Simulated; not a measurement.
**Geometry relaxation of CuI**

The run: geometry relaxation of CuI (2 atoms in the cell). Method and program: DFT PBE, scalar-relativistic, plane waves, PAW, no spin polarisation.

The structure was made by swapping elements on the sites of another compound; it need not be a known phase. It belongs to a series of runs on one base structure; here: Ag -> Cu on all its sites, cell and atoms relaxed. Figures and captions count atoms from 1; the log counts them from 0 in places.

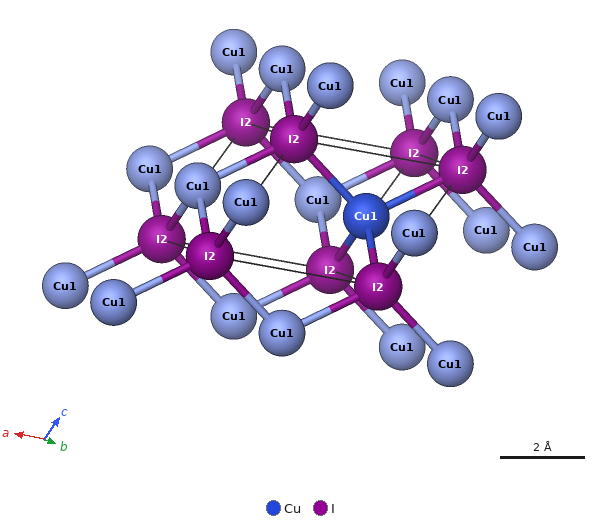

*The structure as given in the input (ball-and-stick view of the cell of the calculation, seen at an oblique angle; neighbours outside the cell are drawn fainter; atoms are numbered from 1 in the order of the input).*

Results in brief

- outcome: converged
- space group (tolerance 0.01 Å): F-43m (216)
- electrons treated: 36
- free energy: −14138.3665 eV
- Fermi energy: 8.589 eV
- gap on the k-point mesh: 1.10 eV
- pressure: −0.01 GPa
- final volume: 56.17 Å³
- largest force (length of the vector) at the end: under 0.001 eV/Å
- final cell: a = 4.299 Å, b = 4.299 Å, c = 4.299 Å, α = 120.01°, β = 120.01°, γ = 89.98°
- hardware: 1 thread of an x86-64 CPU, shared host
- wall time: 15 s
- peak memory: 0.47 GiB

Input file
```yaml
crystal:
  lattice:
    - [-2.1491071148, 2.1491071148, 3.0404899377]
    - [2.1491071148, -2.1491071148, 3.0404899377]
    - [2.1491071148, 2.1491071148, -3.0404899377]
  atoms:
    - { symbol: Cu, position: [0.25, 0.75, 0.5] }
    - { symbol: I, position: [0.0, 0.0, 0.0] }
basis:
  ecutwfc: 420
kpoints:
  mp_grid: { grid: [10, 10, 10] }
hamiltonian:
  xc: pbe
scf:
  occupations: { method: gaussian, width: 0.02 }
output:
  forces: true
  stress: true
  eigenvalues: true
relax:
  adjacent_minimum: "off"
  f_tol: 0.01
  max_steps: 60
  cell: { stress_tol: 0.1 }
```

Launched with:
```bash
dft run input.yaml --threads 1 --pin off --max-ram 1331MiB --backend cpu --events-out ev --progress --plain --runs-dir out
```

Log
```
Engine: dft, x86_64-unknown-linux-gnu
Pseudopotentials: kind: paw
Pseudopotential: Cu, paw, valence charge 19, recommended cutoff 420 eV (normal), Cu.paw
Pseudopotential: I, paw, valence charge 17, recommended cutoff 420 eV (normal), I.paw
Functional definition: PBE
  parameter kappa = 0.804
  parameter beta = 0.06672455060314922
  exchange = pbe_x(kappa = kappa, mu = beta*pi^2/3)
  correlation = pbe_c(beta = beta)
Crystal: 2 atoms, lattice volume = 56.172 Å³
Basis set: ecut = 420 eV, 1067 PW (Γ), exchange–correlation on 60×60×60 points (8 copies of the dense FFT grid, shifted against one another)
Bands: 22, of which v1, the nominal top of the filled ones, is band 18 counted from 1 (17 counted from 0)
Symmetry: 8 space group operations
Space group: I-4m2 (ITA 119), of the structure as read, at distance tolerance 3.8e-5 Å
k-points: 102 of 1000 (time reversal used)
Non-local potential: Cu, projectors of the file, l = 0: 3, l = 1: 2, l = 2: 3, l = 3: 1
Non-local potential: I, projectors of the file, l = 0: 2, l = 1: 2, l = 2: 2, l = 3: 2
PAW form: soft (Blöchl's): semilocal exchange-correlation on the pseudo side does not see the compensation charge
PAW one-centre angular grid: Cu, 590 points (default); XC on 64 Gauss nodes
PAW one-centre angular grid: I, 590 points (default); XC on 64 Gauss nodes
Initial density: superposition of atomic densities (neutral atoms: chi_scale 0, normalization atom), corrected by the library's trained network
Initial wavefunctions: pseudopotential atomic-orbital guess
Functional: x = pbe(κ = 0.804, μ = 0.2195149727645171), c = pbe(β = 0.06672455060314922)
SCF iter   1: F=—  HF=-14138.366597 eV  |F-HF|=—  |Δ(HF+E_count)|=         —  Δρ=1.25e-3  dr2=7.27e-4  ethr=1.77e-3  ⟨swp⟩=6.6  Hψ=11261  notcnv=0
preconditioner: auto → none  [insulator: Δε(μ)=1.112 eV  Ē_g=8.929 eV  σ=0.020 eV  W_gap=1.00  n_scr=14 (ndim 8)  ℏωp=21.0 eV  f_vac=0.181  D(μ)=0.00/eV (n_scr^D=0)  ε∞_Penn≈6.5]
SCF iter   2: F=—  HF=-14138.366837 eV  |F-HF|=—  |Δ(HF+E_count)|=   2.40e-4  Δρ=2.17e-3  dr2=1.63e-3  ethr=2.02e-6  ⟨swp⟩=3.0  Hψ=5504  notcnv=0
SCF iter   3: F=—  HF=-14138.366482 eV  |F-HF|=—  |Δ(HF+E_count)|=   3.55e-4  Δρ=2.18e-4  dr2=2.27e-5  ethr=2.02e-6  ⟨swp⟩=2.0  Hψ=4365  notcnv=0
SCF iter   4: F=—  HF=-14138.366523 eV  |F-HF|=—  |Δ(HF+E_count)|=   4.09e-5  Δρ=6.31e-5  dr2=1.44e-6  ethr=6.30e-8  ⟨swp⟩=2.0  Hψ=3162  notcnv=0
SCF iter   5: F=—  HF=-14138.366529 eV  |F-HF|=—  |Δ(HF+E_count)|=   6.25e-6  Δρ=2.33e-5  dr2=2.92e-7  ethr=3.99e-9  ⟨swp⟩=2.0  Hψ=3623  notcnv=0
SCF iter   6: F=-14138.366530 eV  HF=-14138.366530 eV  |F-HF|=9.49e-9  |Δ(HF+E_count)|=   7.22e-7  Δρ=5.63e-6  dr2=1.15e-8  ethr=2.78e-10  ⟨swp⟩=7.0  Hψ=10864  notcnv=0
SCF 1 converged in 6 iterations: F = -14138.366530 eV  dr2 = 1.15e-8
  greatest PAW one-centre occupation: 1.000 electrons in one spin orbital (limit 2), on the Cu atom at site 0 (counted from 0), in its partial waves of l = 0
relax step   1: F+E_penalty+E_count = -14138.36652981 eV  Δ(F+E_penalty+E_count) = +0.000e0 eV  max|allowed force component| = 3.123e-17 eV/Å  Δτ_max = 0.0000 Å  P = -0.009 GPa  Ω = 56.172 Å³  (6 SCF iters, dr2 threshold 1.00e-7 eV, accepted)
Initial density: handed on by an earlier stage of this run
Initial wavefunctions: pseudopotential atomic-orbital guess (no wavefunctions were taken with the density)
iter 1 solved again at ethr=6.41e-7 eV; its pass at ethr=3.10e-3 eV (dr2=2.31e-4 eV) is discarded
SCF iter   1: F=—  HF=-14138.366530 eV  |F-HF|=—  |Δ(HF+E_count)|=         —  Δρ=8.24e-6  dr2=2.20e-8  ethr=6.41e-7  ⟨swp⟩=3.1  Hψ=16640  notcnv=0
eigensolver tolerance schedule: the retry pair's looser diagonalisation over-reported the residual by 10474.17 of it (diagonalisation noise at an unbounded share of the residual, at the tolerance the schedule requests for it); recorded, not acted on — ethr = c·dr2/N_el stays at c = 1.0e-1
preconditioner: auto → none  [insulator: Δε(μ)=1.100 eV  Ē_g=8.920 eV  σ=0.020 eV  W_gap=1.00  n_scr=14 (ndim 8)  ℏωp=21.0 eV  f_vac=0.181  D(μ)=0.00/eV (n_scr^D=0)  ε∞_Penn≈6.6]
SCF iter   2: F=—  HF=-14138.366530 eV  |F-HF|=—  |Δ(HF+E_count)|=   3.56e-7  Δρ=1.23e-5  dr2=5.26e-8  ethr=6.12e-11  ⟨swp⟩=3.0  Hψ=5214  notcnv=0
SCF iter   3: F=—  HF=-14138.366530 eV  |F-HF|=—  |Δ(HF+E_count)|=   1.09e-8  Δρ=1.99e-6  dr2=1.36e-9  ethr=6.12e-11  ⟨swp⟩=2.0  Hψ=3978  notcnv=0
SCF iter   4: F=—  HF=-14138.366530 eV  |F-HF|=—  |Δ(HF+E_count)|=   3.64e-9  Δρ=8.83e-7  dr2=2.94e-10  ethr=3.78e-12  ⟨swp⟩=2.0  Hψ=3162  notcnv=0
SCF iter   5: F=-14138.366530 eV  HF=-14138.366530 eV  |F-HF|=3.27e-11  |Δ(HF+E_count)|=  5.13e-10  Δρ=3.90e-7  dr2=4.65e-11  ethr=1.00e-12  ⟨swp⟩=5.9  Hψ=9833  notcnv=0
SCF 2 converged in 5 iterations: F = -14138.366530 eV  dr2 = 4.65e-11
relax step   2: F+E_penalty+E_count = -14138.36652981 eV  Δ(F+E_penalty+E_count) = -6.845e-9 eV  max|allowed force component| = 3.123e-17 eV/Å  Δτ_max = 0.0000 Å  P = -0.009 GPa  Ω = 56.172 Å³  stress off target by 1.37e-2 GPa  SCF on the basis re-selected at this cell (its energy is not comparable with the rows above)  (5 SCF iters)
```

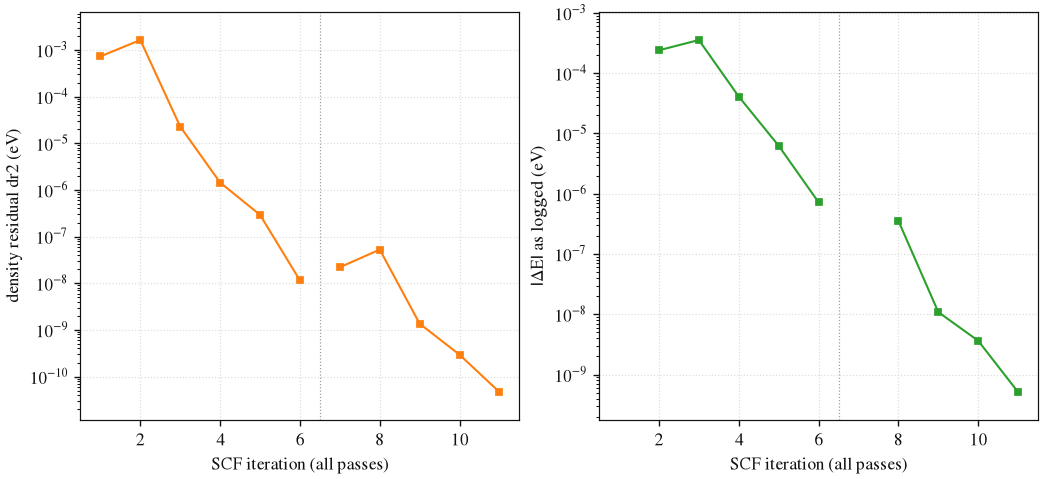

*Convergence of the self-consistent field: density residual dr2 and size of the energy change against the SCF iteration. The dotted lines part the SCF passes of the relaxation: geometry steps, rejected trials and re-solves on a re-selected basis.*

The passes take 6 and 5 iterations.

```
basis re-selected at this cell: Δ(F+E_penalty+E_count) = -6.845e-9 eV, ΔP = -0.000 GPa vs the last step (what re-selecting the basis moved, of the pressure what is left beyond the Pulay correction that the steps carried, after the strain that the cell walked since its last selection, with what the two solves' SCF thresholds leave and, on support functions, any second-order correction that the steps lacked; it is no measure of the basis error at this ecutwfc). This SCF's stress stands 1.37e-2 GPa from its target on what of the cell is left free (relax.cell.stress_tol is 1.00e-1 GPa) and its largest allowed force component is 3.12e-17 eV/Å (relax.f_tol is 1.00e-2 eV/Å): within both
SCF converged after 5 iterations
Free energy (F): -14138.366530 eV
Harris-Foulkes:  -14138.366530 eV  (|F-HF|=3.27e-11)
Internal energy: -14138.366530 eV  (E = F + TS)
E sigma→0 (E₀):  -14138.366530 eV
Fermi energy:    8.589260 eV
--- Per-component energies (eV) ---
  E_band       = -870.706431
  E_kinetic    = 489.301831
  E_local      = -7641.775466  (includes V_loc(G=0)·N_el)
  E_nonlocal   = 313.755951
  E_hartree    = 3550.910128
  E_xc         = -215.156161
  E_vxc        = -240.930458  (∫ρ·V_xc dr)
  E_paw        = -6492.469969  (= ΣΔE_a)
  E_vpaw       = -892.878188  (= ΣTr[D̂ρ^β])
  E_aug_tail   = 0.000264  (compensation charges beyond the density's cutoff)
  E_ewald      = -4142.933108
  E_smearing   = -0.000000  (= −TS)
  E_closure    = -0.000000  (closes the sum)
  Σ components = -14138.366530   (vs F -14138.366530, Δ=0.00e0)
--- Forces (eV/Å), atoms counted from 1 ---
  atom   1  Cu     0.00000000     0.00000000    -0.00000000
  atom   2  I     -0.00000000     0.00000000     0.00000000
  max |Σ_I F_I| component: 6.94e-18 eV/Å
--- Stress (GPa, compression-positive) ---
       -0.006716       0.000000       0.000000
        0.000000      -0.006716       0.000000
        0.000000       0.000000      -0.013673
  P = ⅓ Tr σ = -0.0090 GPa (-0.090 kbar)
--- Band table (eV; the first three rows and the last of 102) ---
  k-point 0: bands = ["-103.4112", "-60.8254", "-60.8254", "-60.8254", "-37.6874", "-37.6874", "-37.6874", "-37.6829", "-37.6828", "-5.9488", "4.4228", "4.4233", "4.4233", "6.2228", "6.2231", "8.0383", "8.0389", "8.0389", "9.1393", "12.9229", "12.9235", "12.9235"]
  k-point 1: bands = ["-103.4113", "-60.8255", "-60.8254", "-60.8254", "-37.6875", "-37.6874", "-37.6873", "-37.6829", "-37.6828", "-5.8873", "4.2021", "4.4112", "4.4117", "6.2024", "6.2311", "7.6186", "7.8395", "7.8404", "9.8725", "12.4625", "13.2865", "13.2878"]
  k-point 2: bands = ["-103.4113", "-60.8255", "-60.8255", "-60.8254", "-37.6876", "-37.6873", "-37.6872", "-37.6829", "-37.6828", "-5.7197", "3.6722", "4.3812", "4.3817", "6.1527", "6.2529", "7.1549", "7.4043", "7.4054", "10.9422", "11.7106", "14.2146", "14.2175"]
  k-point 101: bands = ["-103.4113", "-60.8255", "-60.8255", "-60.8255", "-37.6877", "-37.6869", "-37.6869", "-37.6830", "-37.6825", "-5.2253", "2.4991", "4.3064", "4.3064", "6.1991", "6.2760", "6.3101", "6.5719", "6.5719", "10.7667", "10.9414", "17.1518", "17.7473"]
--- Relaxed structure (1 steps of the walk, 1 accepted, 1 SCFs on fresh bases) ---
  F+E_penalty+E_count = -14138.36652981 eV   max|allowed force component| = 3.123e-17 eV/Å   (the final SCF, on the basis selected at the relaxed cell)
  cell:  # Å, volume = 56.1720 Å³
    - [-2.1491071148, 2.1491071148, 3.0404899377]
    - [2.1491071148, -2.1491071148, 3.0404899377]
    - [2.1491071148, 2.1491071148, -3.0404899377]
  atoms:
    - { symbol: Cu, position: [0.24999999999999992, 0.7500000000000001, 0.5000000000000001] }
    - { symbol: I, position: [0.0, 0.0, 0.0] }
```

Trajectory as extended XYZ (Å, eV, eV/Å), 2 frames, from step=1 to step=2
```
2
Lattice="-2.1491 2.1491 3.0405 2.1491 -2.1491 3.0405 2.1491 2.1491 -3.0405" Properties=species:S:1:pos:R:3:forces:R:3 step=1 energy=-14138.36653 pressure_GPa=-0.01
Cu    2.1491    0.0000    1.5202    0.0000   0.0000   0.0000
I     0.0000    0.0000    0.0000    0.0000   0.0000   0.0000
2
Lattice="-2.1491 2.1491 3.0405 2.1491 -2.1491 3.0405 2.1491 2.1491 -3.0405" Properties=species:S:1:pos:R:3:forces:R:3 step=2 energy=-14138.36653 pressure_GPa=-0.01
Cu    2.1491    0.0000    1.5202    0.0000   0.0000   0.0000
I     0.0000    0.0000    0.0000    0.0000   0.0000   0.0000
```

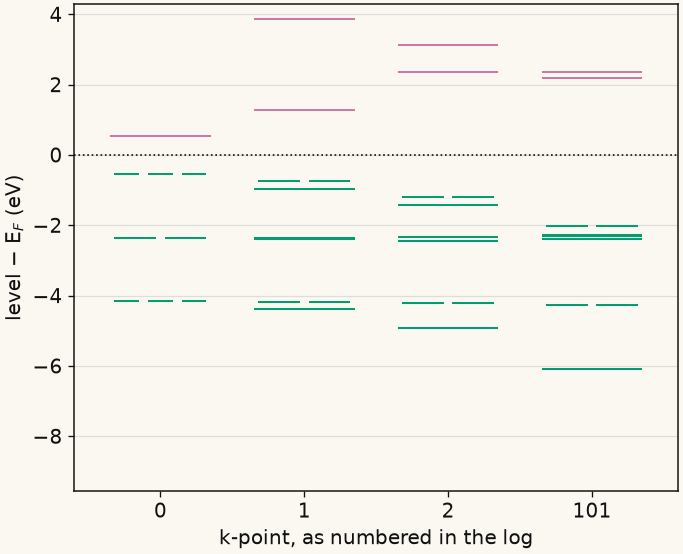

*Kohn–Sham levels near the Fermi level (dotted) at the few k-points that the log prints; levels within 0.02 eV of each other stand side by side.*

Among these points the highest filled and lowest empty levels are 1.10 eV apart, which is the gap on the mesh.
